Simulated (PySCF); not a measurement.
**AlHBrF: excited-state calculation**

System: AlHBrF, SMILES [F][AlH][Br].
Method: TDDFT (B97-K)/pc-2, RKS (PySCF 2.14.0).

The geometry comes from this level: PBE0-D4/def2-TZVP.

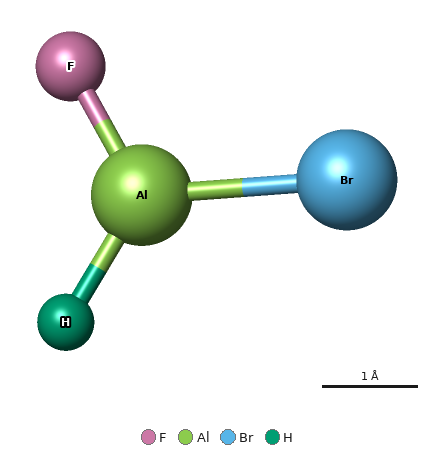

**Figure 1.** The structure (ball-and-stick view, seen at a tilt). Sticks mark near contacts.

### Input file (run.py)
```python
from pyscf import gto, dft, tdscf

mol = gto.M(
    atom='''
F    0.779100  -0.805100   1.280100
Al   0.132300   0.076200   0.056400
Br  -1.566600  -0.822700  -1.088000
H    0.710500   1.491300  -0.268800
''',
    max_memory=1860,
    spin=0,
    charge=0,
    verbose=4,
    basis='pc-2',
)

ks = dft.RKS(mol)
ks.xc = 'b97-k'
ks.kernel()

e_final = ks.e_tot
print('Final energy', e_final)

td = ks.TDDFT()
td.nstates = 6
td.kernel()
td.analyze()
roots = td.e * 27.211386
osc = td.oscillator_strength()
print('state   eV      nm      f')
for i, (w, f) in enumerate(zip(roots, osc), 1):
    print('%3d %9.4f %8.1f %9.5f' % (i, w, 1239.842 / w, f))
```

Run on 1 thread of Intel Xeon (Granite Rapids), 64 GiB of memory available, shared host.

Launched with:
```bash
OMP_NUM_THREADS=1 python run.py
```

### Log
```
PySCF version 2.14.0

[INPUT] num. atoms = 4
[INPUT] num. electrons = 58
[INPUT] charge = 0
[INPUT] spin (= nelec alpha-beta = 2S) = 0
[INPUT] symmetry False subgroup None
[INPUT] Mole.unit = angstrom
[INPUT] Symbol           X                Y                Z      unit          X                Y                Z       unit  Magmom
[INPUT]  1 F      0.779100000000  -0.805100000000   1.280100000000 AA    1.472285623649  -1.521418502887   2.419038412056 Bohr   0.0
[INPUT]  2 Al     0.132300000000   0.076200000000   0.056400000000 AA    0.250010766280   0.143997130692   0.106580553425 Bohr   0.0
[INPUT]  3 Br    -1.566600000000  -0.822700000000  -1.088000000000 AA   -2.960444946744  -1.554677682680  -2.056022023527 Bohr   0.0
[INPUT]  4 H      0.710500000000   1.491300000000  -0.268800000000 AA    1.342650411503   2.818148569564  -0.507958382283 Bohr   0.0

nuclear repulsion = 207.028600942315
number of shells = 15
number of NR pGTOs = 229
number of NR cGTOs = 121
basis = pc-2
ecp = {}

******** <class 'pyscf.dft.rks.RKS'> ********
method = RKS
initial guess = minao
damping factor = 0
level_shift factor = 0
DIIS = <class 'pyscf.scf.diis.CDIIS'>
diis_start_cycle = 1
diis_space = 8
diis_damp = 0
SCF conv_tol = 1e-09
SCF conv_tol_grad = None
SCF max_cycles = 50
direct_scf = True
direct_scf_tol = 1e-13
XC library pyscf.dft.libxc version 7.0.0
    S. Lehtola, C. Steigemann, M. J.T. Oliveira, and M. A.L. Marques.,  SoftwareX 7, 1–5 (2018)
XC functionals = b97-k
radial grids:
    Treutler-Ahlrichs [JCP 102, 346 (1995); DOI:10.1063/1.469408] (M4) radial grids

becke partition: Becke, JCP 88, 2547 (1988); DOI:10.1063/1.454033
pruning grids: <function nwchem_prune>
grids dens level: 3
symmetrized grids: False
atomic radii adjust function: <function treutler_atomic_radii_adjust>
small_rho_cutoff = 0
Set gradient conv threshold to 3.16228e-05
Initial guess from minao.
tot grids = 63680
init E= -2914.49414269614
  HOMO = -0.346486425183744  LUMO = -0.040158970899786  gap/eV = 8.33559
cycle= 1 E= -2915.54913548386  delta_E= -1.05  |g|= 0.647  |ddm|= 8.14
  HOMO = -0.332215436826138  LUMO = -0.0375773331195202  gap/eV = 8.01751
cycle= 2 E= -2915.50343797825  delta_E= 0.0457  |g|= 0.858  |ddm|= 0.795
  HOMO = -0.347377882332782  LUMO = -0.0299057834216718  gap/eV = 8.63886
cycle= 3 E= -2915.61374159215  delta_E= -0.11  |g|= 0.0792  |ddm|= 0.415
  HOMO = -0.349407275370078  LUMO = -0.0243305008741146  gap/eV = 8.84579
cycle= 4 E= -2915.61454203308  delta_E= -0.0008  |g|= 0.0107  |ddm|= 0.0713
  HOMO = -0.349915658124442  LUMO = -0.0253009709867467  gap/eV = 8.83322
cycle= 5 E= -2915.61456886072  delta_E= -2.68e-05  |g|= 0.00469  |ddm|= 0.0122
  HOMO = -0.349866510926735  LUMO = -0.0248353244036554  gap/eV = 8.84455
cycle= 6 E= -2915.61457506545  delta_E= -6.2e-06  |g|= 0.000756  |ddm|= 0.00482
  HOMO = -0.349683807801863  LUMO = -0.0248818636324977  gap/eV = 8.83831
cycle= 7 E= -2915.61457521814  delta_E= -1.53e-07  |g|= 0.000255  |ddm|= 0.000976
  HOMO = -0.3497372864093  LUMO = -0.0248882853599959  gap/eV = 8.83959
cycle= 8 E= -2915.61457523134  delta_E= -1.32e-08  |g|= 3.48e-05  |ddm|= 0.000244
  HOMO = -0.349739476930878  LUMO = -0.0248885938698287  gap/eV = 8.83964
cycle= 9 E= -2915.61457523166  delta_E= -3.18e-10  |g|= 4.05e-06  |ddm|= 3.57e-05
  HOMO = -0.349738807774008  LUMO = -0.0248881679365827  gap/eV = 8.83964
Extra cycle  E= -2915.61457523167  delta_E= -5e-12  |g|= 1.85e-06  |ddm|= 5.91e-06
converged SCF energy = -2915.61457523167
Final energy -2915.6145752316665

******** <class 'pyscf.tdscf.rks.TDDFT'> for <class 'pyscf.dft.rks.RKS'> ********
nstates = 6 singlet
deg_eia_thresh = 1.000e-03
wfnsym = None
conv_tol = 1e-05
eigh lindep = 1e-12
eigh level_shift = 0
eigh max_cycle = 100

Excitation energies (eV)
[6.53293145 7.05927293 7.22762936 7.24519686 7.43634241 8.42178628]

** Singlet excitation energies and oscillator strengths **
      29 -> 30        0.70003
      27 -> 31        0.12371
      28 -> 30       -0.67697
      29 -> 31       -0.10209
      27 -> 30       -0.64112
      28 -> 31       -0.27547
      29 -> 31       -0.68105
      29 -> 32        0.12052
      27 -> 30       -0.28163
      28 -> 31        0.63786
      27 -> 31        0.56139
      29 -> 31        0.12682
      29 -> 32        0.38485

** Transition electric dipole moments (AU) **
state          X           Y           Z        Dip. S.      Osc.
  1        -0.1013      0.0641      0.0999      0.0243      0.0039
  2        -0.3449     -0.2198     -0.2089      0.2109      0.0365
  3         0.0318     -0.0224     -0.0294      0.0024      0.0004
  4         0.0166     -0.4652      0.3170      0.3171      0.0563
  5         0.3868     -0.2453     -0.3807      0.3547      0.0646
  6         0.5560      0.5754      0.1935      0.6777      0.1398

** Transition velocity dipole moments (imaginary part, AU) **
state          X           Y           Z        Dip. S.      Osc.
  1        -0.0271      0.0172      0.0267      0.0017      0.0048
  2        -0.0804     -0.0492     -0.0500      0.0114      0.0293
  3         0.0051     -0.0039     -0.0046      0.0001      0.0002
  4         0.0028     -0.1268      0.0847      0.0233      0.0583
  5         0.0964     -0.0611     -0.0949      0.0220      0.0537
  6         0.1815      0.1815      0.0672      0.0704      0.1517

** Transition magnetic dipole moments (imaginary part, AU) **
state          X           Y           Z
  1        -0.3254      0.2422     -0.4861
  2         0.0570     -0.0361     -0.0559
  3         0.4721     -0.8259      1.0105
  4         0.0159     -0.0074     -0.0233
  5         0.3016     -0.0971      0.3685
  6         0.6180     -0.3924     -0.6097
state   eV      nm      f
  1    6.5329    189.8   0.00390
  2    7.0593    175.6   0.03648
  3    7.2276    171.5   0.00042
  4    7.2452    171.1   0.05629
  5    7.4363    166.7   0.06462
  6    8.4218    147.2   0.13983
```

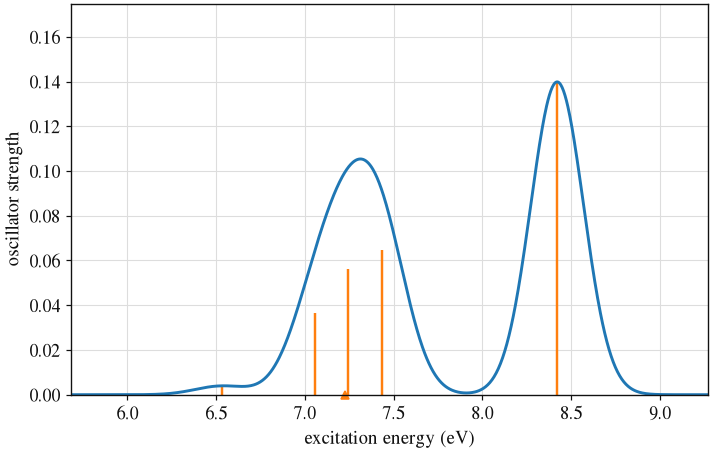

**Figure 2.** Computed excitations as sticks (degenerate states added up, dark ones marked on the axis), with a Gaussian envelope of 0.35 eV full width at half maximum, scaled to the tallest. Of the 6 states the lowest lies at 6.53 eV (f = 0.004); the strongest line is at 8.42 eV, or 147 nm (f = 0.140).

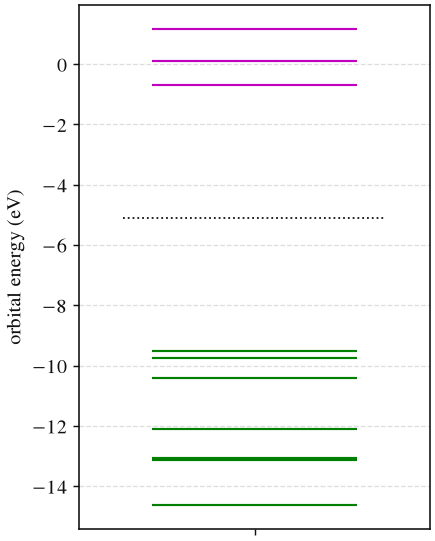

**Figure 3.** Orbital energies near the frontier; the dotted line parts filled from empty levels, and levels within 0.02 eV of each other stand side by side. Highest filled −9.52 eV, lowest empty −0.68 eV, 8.84 eV apart.

### Summary

```tsv
quantity	value
outcome	converged
total energy	−2915.614575 hartree
basis functions	121
HOMO	−9.52 eV
LUMO	−0.68 eV
dipole moment	1.31 D
lowest excitation	6.53 eV
wall time	2.2 min
peak memory	0.82 GiB
```
